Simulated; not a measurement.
**SrEuSi$_{4}$: single-point calculation**

The run: single-point calculation of SrEuSi$_{4}$ (6 atoms in the cell). Method and program: DFT PBEsol, scalar-relativistic, plane waves, PAW, spin-polarised.

The structure derives from a Materials Project entry. Figures and captions count atoms from 1; the log counts them from 0 in places.

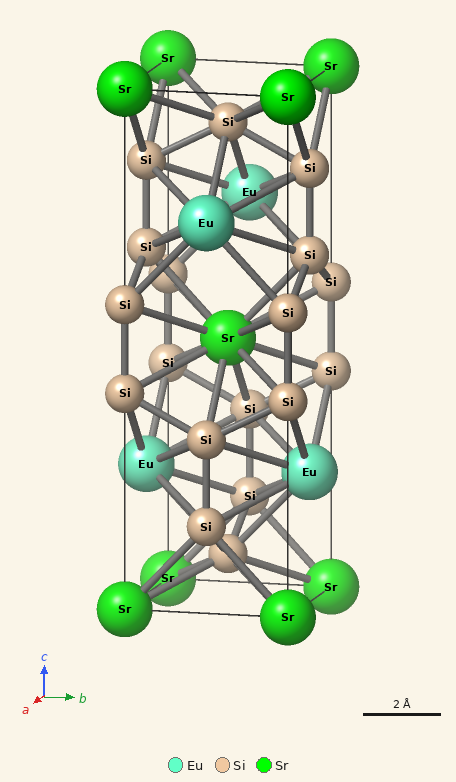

Figure 1. The structure (ball-and-stick view of the cell 2 times as large as that of the calculation, set on its symmetry axes, seen slightly off an axis). An atom can appear more than once, as a periodic image. Near neighbours in the periodic cell (some may lie outside the picture): Eu has 12 Si at 3.16 to 3.31 Å; Si has 4 Eu at 3.31 Å, 3 Si at 2.29 to 2.46 Å and 2 Sr at 3.17 Å; Si has 2 Eu at 3.16 Å, 3 Si at 2.35 to 2.46 Å and 4 Sr at 3.32 Å; Sr has 12 Si at 3.17 to 3.32 Å.

Key numbers

- outcome: converged
- space group (tolerance 0.01 Å): I-4m2 (119)
- electrons treated: 43
- free energy: −14645.6949 eV
- Fermi energy: 9.263 eV
- gap on the k-point mesh: none (metallic)
- net moment of the cell: 6.83 μB
- integrated absolute moment: 6.99 μB
- pressure: −3.23 GPa
- largest force (length of the vector): 0.156 eV/Å
- hardware: 8 threads of AMD EPYC (Zen 3), 32 GiB of memory available, shared host
- wall time: 7.8 s (CPU time 55 s)
- peak memory: 0.68 GiB

The electronic state found may not be the lowest one.

The input
```yaml
crystal:
  lattice:
    - [-2.19381826, 2.19381826, 6.88426332]
    - [2.19381826, -2.19381826, 6.88426332]
    - [2.19381826, 2.19381826, -6.88426332]
  atoms:
    - { symbol: Eu, position: [0.25, 0.75, 0.5], spin: 7.0 }
    - { symbol: Si, position: [0.666685465, 0.166685465, 0.5] }
    - { symbol: Si, position: [0.58531637, 0.58531637, 0.0] }
    - { symbol: Si, position: [0.833314535, 0.333314535, 0.5] }
    - { symbol: Si, position: [0.41468363, 0.41468363, 0.0] }
    - { symbol: Sr, position: [0.0, 0.0, 0.0] }
basis:
  ecutwfc: 420
kpoints:
  mp_grid: { grid: [6, 6, 6] }
hamiltonian:
  xc: pbesol
scf:
  occupations: { method: gaussian, width: 0.1 }
  lower_state_search: "off"
output:
  forces: true
  stress: true
  eigenvalues: true
  populations: true
  hubbard: { sites: [{ species: Eu, l: f }] }
magnetization:
  spin_polarized: true
```

Launch command:
```bash
dft run input.yaml --threads 8 --pin off --max-ram 14336MiB --backend cpu --events-out ev --progress --plain --runs-dir out
```

Output
```
basis.fft_grid_basis auto: the FFT boxes are laid along the combinations [[1, 0, 1], [0, 1, 1], [0, 0, 1]] of the cell's own vectors, 4.388, 4.388 and 7.551 Å long. The dense box has 30×30×54 points. Along the cell's own vectors, as sized, it would have 54×54×54, 3.24 times as many. Of the 8 symmetry operations that the crystal satisfies within crystal.symmetry.tolerance (time reversal apart; of a slab, those that keep its plane) the dense box along the cell's own vectors carries 8, and the one as laid loses 6 of those. basis.fft_grid_basis: typed keeps the cell's own vectors: state it where this run's energies or levels are differenced outside the engine with another run's, or held beside a run that keeps those vectors.
Eu: projections on atomic orbitals take those of the free atom [Kr 4d10] 4f7 5s2 5p6 5d0 6s2, of charge +0.00 (hamiltonian.pseudopotentials.projection_atoms); the dataset's partial waves leave at most 1.0e-3 of an orbital's norm unspanned inside its sphere
Engine: dft, x86_64-unknown-linux-gnu
Pseudopotentials: kind: paw
Pseudopotential: Eu, paw, valence charge 17, recommended cutoff 420 eV (normal), Eu.paw
Pseudopotential: Si, paw, valence charge 4, recommended cutoff 420 eV (normal), Si.paw
Pseudopotential: Sr, paw, valence charge 10, recommended cutoff 420 eV (normal), Sr.paw
Functional definition: PBEsol
  exchange = pbesol_x
  correlation = pbesol_c
Crystal: 6 atoms, lattice volume = 132.531 Å³
Basis set: ecut = 420 eV, 2623 PW (Γ), FFT grids on a1+a3, a2+a3, a3, exchange–correlation on 60×60×108 points (8 copies of the dense FFT grid, shifted against one another)
Bands: 31, of which v1, the nominal top of the filled ones, is band 22 counted from 1 (21 counted from 0)
Symmetry: 8 space group operations
Space group: I-4m2 (ITA 119), of the structure as read, at distance tolerance 5.1e-5 Å
Magnetic group: BNS 119.315 (UNI 975), of the structure as read, at distance tolerance 5.1e-5 Å
k-points: 30 of 216 (time reversal used)
Non-local potential: Eu, projectors of the file, l = 0: 3, l = 1: 2, l = 2: 2, l = 3: 3
Non-local potential: Si, projectors of the file, l = 0: 2, l = 1: 2, l = 2: 2
Non-local potential: Sr, projectors of the file, l = 0: 3, l = 1: 2, l = 2: 2
PAW form: soft (Blöchl's): semilocal exchange-correlation on the pseudo side does not see the compensation charge
PAW frozen core: Eu, regenerated for the run's functional, and the local potential with it (the file was generated under x = pbe(κ = 0.804, μ = 0.2195149727645171), c = pbe(β = 0.06672455060314922))
PAW frozen core: Si, regenerated for the run's functional, and the local potential with it (the file was generated under x = pbe(κ = 0.804, μ = 0.2195149727645171), c = pbe(β = 0.06672455060314922))
PAW frozen core: Sr, regenerated for the run's functional, and the local potential with it (the file was generated under x = pbe(κ = 0.804, μ = 0.2195149727645171), c = pbe(β = 0.06672455060314922))
PAW one-centre angular grid: Eu, 590 points (default); XC on 64 Gauss nodes
PAW one-centre angular grid: Si, 110 points (default); XC on 64 Gauss nodes
PAW one-centre angular grid: Sr, 110 points (default); XC on 64 Gauss nodes
Initial density: superposition of atomic densities (chi_scale 0.1, normalization cell, long waves kept (reshape's long-wave potential 0.07 eV rms))
Starting moments: Σ|m| = 7 μB on 1 of 6 sites
Initial wavefunctions: pseudopotential atomic-orbital guess
Functional: x = pbesol(κ = 0.804, μ = 0.12345679012345678), c = pbesol(β = 0.046)
SCF iter   1: F=—  HF=-14644.889612 eV  |F-HF|=—  |Δ(HF+E_count)|=         —  Δρ=1.38e-1 (↑6.66e-2 ↓1.38e-1)  dr2=5.36e1  dr2_m=6.12e0  M=5.090 μB ∫|m|=5.264 μB  β_m=0.30  ethr=3.10e-3  ⟨swp⟩=10.0  Hψ=11458  notcnv=0
preconditioner: auto → Kerker (q_TF=auto, 2.262 Å⁻¹)  [metal: Δε(μ)=0.002 eV  Ē_g=9.539 eV  σ=0.100 eV  W_gap=0.01  n_scr=32 (ndim 8)  ℏωp=19.4 eV  f_vac=0.000  D(μ)=19.92/eV (n_scr^D=318)]
spin=Collinear: Kerker preconditioning applied to the charge; magnetization (m = ρ↑ − ρ↓) channel mixes plain (no charge-response kernel on spin).
SCF iter   2: F=—  HF=-14658.870739 eV  |F-HF|=—  |Δ(HF+E_count)|=    1.40e1  Δρ=4.64e-1 (↑2.03e-1 ↓4.64e-1)  dr2=6.03e2  dr2_m=2.39e1  M=0.478 μB ∫|m|=0.532 μB  β_m=0.30  ethr=3.10e-3  ⟨swp⟩=5.3  Hψ=6240  notcnv=0  defer=159
SCF iter   3: F=—  HF=-14644.255351 eV  |F-HF|=—  |Δ(HF+E_count)|=    1.46e1  Δρ=1.74e-1 (↑6.17e-2 ↓1.74e-1)  dr2=2.94e1  dr2_m=1.62e1  M=5.286 μB ∫|m|=5.452 μB  β_m=1.00  ethr=3.10e-3  ⟨swp⟩=5.3  Hψ=5543  notcnv=0  defer=176
SCF iter   4: F=—  HF=-14640.316315 eV  |F-HF|=—  |Δ(HF+E_count)|=    3.94e0  Δρ=1.03e-1 (↑1.03e-1 ↓6.30e-2)  dr2=2.25e0  dr2_m=8.35e0  M=6.955 μB ∫|m|=7.193 μB  β_m=1.00  ethr=3.10e-3  ⟨swp⟩=4.5  Hψ=4833  notcnv=0  defer=117
SCF iter   5: F=—  HF=-14639.960146 eV  |F-HF|=—  |Δ(HF+E_count)|=   3.56e-1  Δρ=4.43e-2 (↑4.43e-2 ↓3.96e-3)  dr2=2.88e0  dr2_m=5.91e-1  M=6.984 μB ∫|m|=7.265 μB  β_m=1.00  ethr=3.10e-3  ⟨swp⟩=2.2  Hψ=3404  notcnv=0  defer=104
SCF iter   6: F=—  HF=-14643.084852 eV  |F-HF|=—  |Δ(HF+E_count)|=    3.12e0  Δρ=3.35e-2 (↑3.35e-2 ↓5.94e-3)  dr2=2.16e0  dr2_m=2.73e-1  M=6.971 μB ∫|m|=7.234 μB  β_m=0.30  ethr=3.10e-3  ⟨swp⟩=3.2  Hψ=3794  notcnv=0  defer=103
Mixer restart at iter 6: flushing history
spin-set hold released at iteration 6 (site moments contracting): the magnetisation degrees of freedom join the quasi-Newton model from the next iteration; the mixer history was flushed
SCF iter   7: F=—  HF=-14644.414174 eV  |F-HF|=—  |Δ(HF+E_count)|=    1.33e0  Δρ=1.12e-2 (↑1.12e-2 ↓4.95e-3)  dr2=3.86e-2  dr2_m=7.62e-2  M=6.788 μB ∫|m|=6.922 μB  β_m=0.37  ethr=3.10e-3  ⟨swp⟩=4.6  Hψ=4982  notcnv=0  defer=147
SCF iter   8: F=—  HF=-14645.442625 eV  |F-HF|=—  |Δ(HF+E_count)|=    1.03e0  Δρ=2.37e-2 (↑2.37e-2 ↓4.93e-3)  dr2=1.14e0  dr2_m=1.21e-1  M=6.957 μB ∫|m|=7.186 μB  β_m=0.37  ethr=8.98e-5  ⟨swp⟩=4.3  Hψ=4909  notcnv=0  defer=123
SCF iter   9: F=—  HF=-14645.692253 eV  |F-HF|=—  |Δ(HF+E_count)|=   2.50e-1  Δρ=9.76e-3 (↑9.76e-3 ↓2.44e-3)  dr2=6.60e-2  dr2_m=4.45e-2  M=6.800 μB ∫|m|=6.925 μB  β_m=0.68  ethr=8.98e-5  ⟨swp⟩=4.7  Hψ=5115  notcnv=0  defer=168
SCF iter  10: F=—  HF=-14645.694224 eV  |F-HF|=—  |Δ(HF+E_count)|=   1.97e-3  Δρ=1.90e-3 (↑1.90e-3 ↓7.66e-4)  dr2=1.30e-3  dr2_m=2.10e-3  M=6.827 μB ∫|m|=6.976 μB  β_m=0.80  ethr=8.98e-5  ⟨swp⟩=2.6  Hψ=3151  notcnv=0  defer=167
SCF iter  11: F=—  HF=-14645.694853 eV  |F-HF|=—  |Δ(HF+E_count)|=   6.29e-4  Δρ=1.26e-4 (↑1.26e-4 ↓1.01e-4)  dr2=3.41e-5  dr2_m=9.71e-6  M=6.831 μB ∫|m|=6.986 μB  β_m=0.78  ethr=3.03e-6  ⟨swp⟩=2.0  Hψ=3130  notcnv=0  defer=167
SCF iter  12: F=—  HF=-14645.694853 eV  |F-HF|=—  |Δ(HF+E_count)|=   7.74e-8  Δρ=1.52e-4 (↑1.52e-4 ↓3.12e-5)  dr2=4.86e-5  dr2_m=5.92e-6  M=6.831 μB ∫|m|=6.988 μB  β_m=0.78  ethr=7.92e-8  ⟨swp⟩=2.0  Hψ=2403  notcnv=0  defer=167
SCF iter  13: F=—  HF=-14645.694850 eV  |F-HF|=—  |Δ(HF+E_count)|=   2.85e-6  Δρ=1.10e-5 (↑1.10e-5 ↓7.41e-6)  dr2=3.84e-7  dr2_m=5.53e-8  M=6.831 μB ∫|m|=6.987 μB  β_m=0.89  ethr=7.92e-8  ⟨swp⟩=1.5  Hψ=2111  notcnv=0  defer=167
SCF iter  14: F=—  HF=-14645.694850 eV  |F-HF|=—  |Δ(HF+E_count)|=   1.19e-7  Δρ=8.85e-6 (↑8.85e-6 ↓2.28e-6)  dr2=2.14e-7  dr2_m=1.84e-8  M=6.830 μB ∫|m|=6.987 μB  β_m=0.95  ethr=2.33e-10  ⟨swp⟩=16.1  Hψ=12383  notcnv=0
SCF iter  15: F=-14645.694850 eV  HF=-14645.694850 eV  |F-HF|=2.62e-8  |Δ(HF+E_count)|=   1.49e-8  Δρ=4.70e-6 (↑4.70e-6 ↓4.67e-7)  dr2=3.40e-8  dr2_m=6.65e-9  M=6.831 μB ∫|m|=6.987 μB  ethr=2.33e-10  ⟨swp⟩=3.0  Hψ=6208  notcnv=0
SCF 1 converged in 15 iterations: F = -14645.694850 eV  dr2 = 3.40e-8
  greatest PAW one-centre occupation: 1.000 electrons in one spin orbital (limit 2), on the Eu atom at site 0 (counted from 0), in its partial waves of l = 0
```

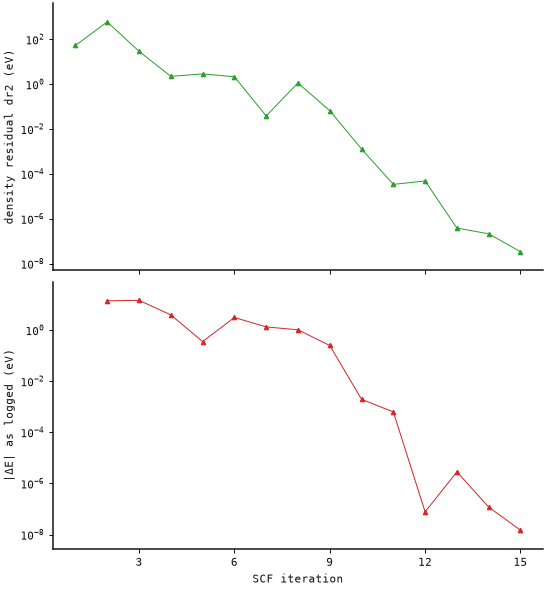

Figure 2. Convergence of the self-consistent field: density residual dr2 and size of the energy change against the SCF iteration. The residual falls unevenly and jumps up by a factor of two or more 2 times on the way down.

```
SCF converged after 15 iterations
Magnetization: 6.8306 μB (24.9153 up, 18.0847 down)
Absolute magnetization: 6.9877 μB (∫|ρ↑−ρ↓|, with the PAW one-centre terms)
Spin contamination: 0.0879 ħ² per cell (⟨S²⟩ above its minimum at these occupations)
Per-site moments (μB) at R_I (Å): [(6.671343248317636, 1.301447132864105), (-0.010174770604915256, 0.9463726755835372), (-0.004284037941388616, 0.9691115883678046), (-0.010174770604915494, 0.9463726755835372), (-0.004284037941388279, 0.9691115883678046), (-0.0030497610923916796, 1.3096419907838877)]
Free energy (F): -14645.694850 eV
Harris-Foulkes:  -14645.694850 eV  (|F-HF|=2.62e-8)
Internal energy: -14645.684414 eV  (E = F + TS)
E sigma→0 (E₀):  -14645.689632 eV
Entropy (-TS):   -0.010436 eV (-1.739 meV/atom)
Fermi energy:    9.263322 eV
--- Per-component energies (eV) ---
  E_band       = -58.971904
  E_kinetic    = 763.022122
  E_local      = -2967.985542  (includes V_loc(G=0)·N_el)
  E_nonlocal   = 771.211009
  E_hartree    = 1098.853080
  E_xc         = -569.972227
  E_vxc        = -556.002159  (∫ρ·V_xc dr)
  E_paw        = -10921.381043  (= ΣΔE_a)
  E_vpaw       = -266.912659  (= ΣTr[D̂ρ^β])
  E_aug_tail   = 0.000023  (compensation charges beyond the density's cutoff)
  E_ewald      = -2820.279257
  E_core_change = 0.847421  (= ΣΔE_core)
  E_smearing   = -0.010436  (= −TS)
  E_closure    = -0.000000  (closes the sum)
  Σ components = -14645.694850   (vs F -14645.694850, Δ=0.00e0)
--- Forces (eV/Å), atoms counted from 1 ---
  atom   1  Eu     0.00000000     0.00000000    -0.00000000
  atom   2  Si     0.00000000     0.00000000    -0.04377717
  atom   3  Si     0.00000000     0.00000000     0.15648290
  atom   4  Si     0.00000000     0.00000000     0.04377717
  atom   5  Si    -0.00000000     0.00000000    -0.15648290
  atom   6  Sr    -0.00000000     0.00000000     0.00000000
  max |Σ_I F_I| component: 2.69e-17 eV/Å
--- Stress (GPa, compression-positive) ---
       -3.449316       0.000000       0.000000
        0.000000      -3.449316       0.000000
        0.000000      -0.000000      -2.794834
  P = ⅓ Tr σ = -3.2312 GPa (-32.312 kbar)
--- Band table (eV; the first three rows and the last of 60) ---
  k-point 0 ↑: bands = ["-31.8534", "-25.5136", "-10.6080", "-10.5818", "-10.5818", "-7.6727", "-7.6230", "-7.6230", "-1.8609", "0.6844", "1.3116", "5.9467", "5.9467", "6.9975", "7.0832", "7.2559", "7.2559", "8.2319", "8.8462", "8.8561", "8.8561", "8.9084", "9.0408", "9.0408", "9.1379", "9.3963", "10.3818", "10.8804", "11.3867", "11.7832", "11.7832"]
  k-point 1 ↑: bands = ["-31.8522", "-25.5114", "-10.6093", "-10.6058", "-10.5966", "-7.6679", "-7.6661", "-7.6455", "-1.4888", "0.8047", "1.3478", "4.7629", "4.9739", "6.1956", "7.1335", "7.1757", "8.5469", "8.6995", "8.8399", "8.8487", "8.9205", "8.9364", "8.9800", "9.2182", "9.4394", "9.9122", "10.0579", "10.4726", "10.5300", "10.7193", "12.1012"]
  k-point 2 ↑: bands = ["-31.8498", "-25.5069", "-10.6524", "-10.6476", "-10.5813", "-7.7245", "-7.7108", "-7.6384", "-0.7360", "0.7753", "1.2878", "3.4762", "4.9426", "5.4877", "6.6208", "7.1038", "7.9190", "8.2051", "8.8712", "8.8806", "8.9130", "8.9328", "8.9486", "8.9817", "9.0586", "10.0909", "11.1311", "11.2698", "11.8452", "12.0794", "12.3551"]
  k-point 29 ↓: bands = ["-28.8649", "-25.5152", "-8.4081", "-8.3665", "-8.3665", "-7.6876", "-7.6237", "-7.6237", "-1.0974", "-0.9791", "3.9852", "4.1030", "6.0048", "6.0048", "7.4900", "7.4900", "7.6046", "7.7302", "10.1266", "10.1266", "11.1090", "11.3551", "12.0672", "12.1445", "12.2863", "12.5242", "13.5079", "13.5079", "13.5700", "13.6471", "13.6669"]
--- Löwdin populations: 6 sites ---
  site symbol       q [e]    m [muB]
     0     Eu     17.1322     6.8991
     1     Si      4.2040    -0.0274
     2     Si      4.3428    -0.0105
     3     Si      4.2040    -0.0274
     4     Si      4.3428    -0.0105
     5     Sr      8.2623     0.0001
  spilling = 0.011908 (of n_electrons = 43.000000)
--- Occupation matrices: 1 shell (Löwdin-built; ε = 2.00e-2, provisional) ---
  Eu0 f_4F: site group D2d (-42m)
  Eu0 f_4F up     Tr n = 6.7432  λ = 0.946 0.946 0.950 0.971 0.973 0.978 0.978  [3× xyz 0.33 E(0.67) | 4× z3 0.25 E(0.50)]
  Eu0 f_4F dn     Tr n = 0.0339  λ = 0.003 0.003 0.004 0.005 0.005 0.005 0.007  [7× z3 0.14 E(0.57)]
  Tr n, λ and their labels are of the run-group-symmetrised matrices; stabiliser: 8 of 16 elements of G0×{1,Θ} (closed), max defect 2.6e-15 at τ = 4.2e-3
```

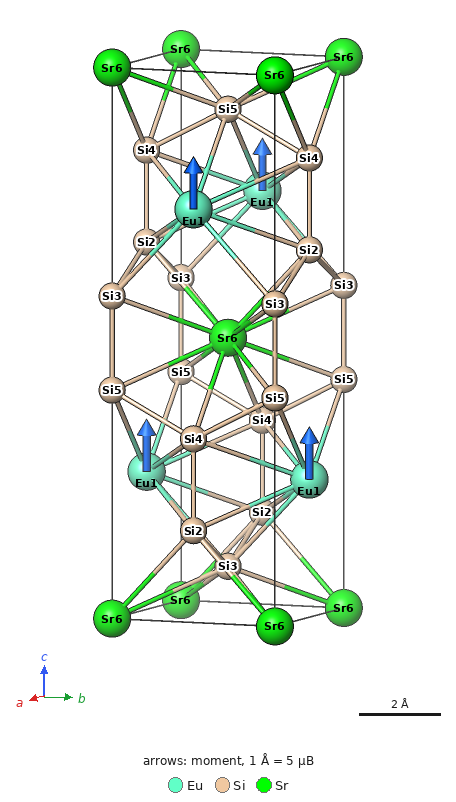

Figure 3. Magnetic moments of the sites as blue arrows (ball-and-stick view of the cell 2 times as large as that of the calculation, set on its symmetry axes, seen slightly off an axis; atoms are numbered from 1 in the order of the input); small moments hardly show. The run is collinear, so the axis drawn is arbitrary. Site moments: Eu1 (6.67 μB). They are counted near the atoms and needn't add up to the moment of the cell.

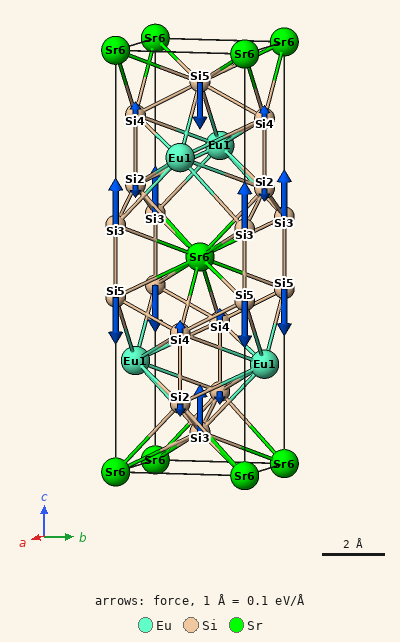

Figure 4. Forces on the atoms as blue arrows (ball-and-stick view of the cell 2 times as large as that of the calculation, set on its symmetry axes, seen at an oblique angle; atoms are numbered from 1 in the order of the input). The largest act on Si3, Si5 (0.16 eV/Å). The geometry is not a stationary point of this energy.
